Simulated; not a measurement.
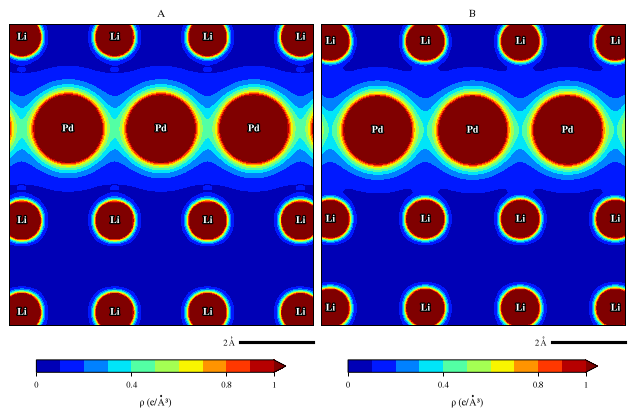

Li$_{2}$Pd. The valence pseudo-density of two cells that differ in size and shape, on the (110) plane of each (indices in the axes of the calculation cell), at one length scale and on one colour scale; one has 13.6 and the other 14.1 Å³ an atom.

Theory: DFT PBEsol, scalar-relativistic, plane waves, PAW.

The density is the valence pseudo-density of a PAW calculation; it isn't the true density close to the nuclei.

Which is the denser cell? Describe the effect of the change.

Panel B is the smaller cell, by 4 % in volume. From the larger cell to the smaller, Li–Pd goes from 2.83 to 2.77 Å, and the density at its midpoint from 0.18 to 0.19 e/Å³; Pd–Pd goes from 2.56 to 2.62 Å, and the density at its midpoint from 0.44 to 0.39 e/Å³; Li–Li goes from 2.52 to 2.45 Å, and the density at its midpoint from 0.06 to 0.07 e/Å³; the pressure goes from −0.2 to 0.6 GPa.

Time and hardware: of two timed runs behind this (PBEsol single point; inputs of 3 atoms), the shorter took 16 s of wall time and the longer 17 s, on one thread of Arm Neoverse N1. The hosts were shared, and the program was a development build.
